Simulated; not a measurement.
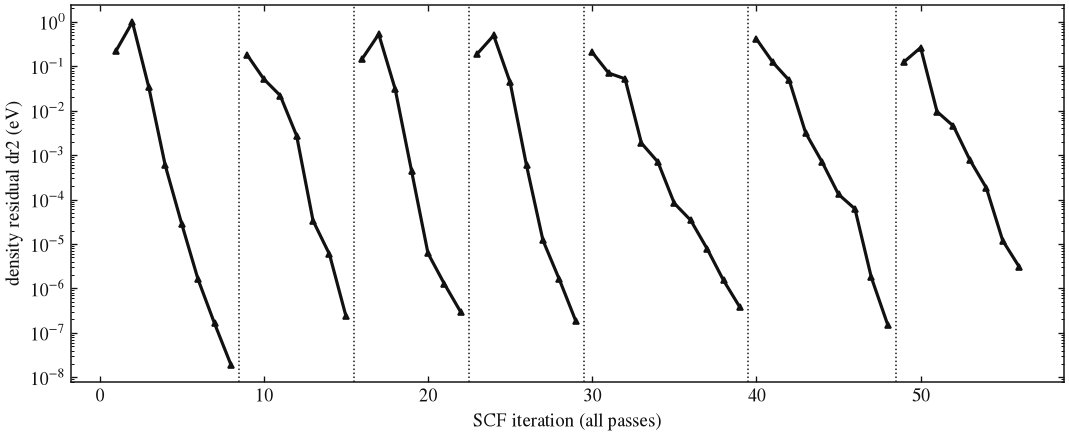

The plot shows the SCF iterations of a calculation: density residual dr2. Each stretch between dotted lines is the SCF of one geometry step of a relaxation. The starting density is a sum of atomic densities corrected by a trained network.

Program: an electronic-structure code.

```
crystal:
  lattice:
    - [4.4696021821, -1.3795230561, -0.1163122378]
    - [4.8495125365, 2.4687101014, 0.279218372]
    - [-1.3345434189, 0.25030202, 4.18101684]
  atoms:
    - { symbol: Mo, position: [0.3841290426, 0.3795942872, 0.6979489902] }
    - { symbol: Mo, position: [0.6157065965, 0.6230626085, 0.3036208155] }
    - { symbol: "N", position: [0.1741513849, 0.1724051105, 0.3989101282] }
    - { symbol: "N", position: [0.8260523735, 0.8288740925, 0.6032244153] }
    - { symbol: "N", position: [0.4224082651, 0.4120311452, 0.1657919154] }
    - { symbol: "N", position: [0.5775523374, 0.584032756, 0.8305037354] }
basis:
  ecutwfc: 420
kpoints:
  mp_grid: { grid: [10, 10, 10] }
hamiltonian:
  xc: pbe
scf:
  occupations: { method: gaussian, width: 0.15 }
output:
  forces: true
  stress: true
  eigenvalues: true
relax:
  adjacent_minimum: "off"
  f_tol: 0.01
  max_steps: 80
  cell: { stress_tol: 0.1 }
```

Command:
```bash
dft run input.yaml --threads 2 --pin off --max-ram 5120MiB --backend cpu --events-out ev --progress --plain --runs-dir out
```

### Was self-consistency reached?

It did not finish: the time limit cut it off after 56 iterations in all. There are 7 passes, of 8, 7, 7, 7, 10, 9 and 8 iterations. In pass 7, the residual is still falling at the last step (down to 3 × 10⁻⁶).

The PBE cell relaxation behind this (6 atoms in its input) was stopped at its time limit after 15 min of wall time on 2 threads of Intel Xeon at 2.5 GHz (Skylake/Cascade Lake), with a peak memory of 1.1 GiB. The host was shared, and the program was a development build.
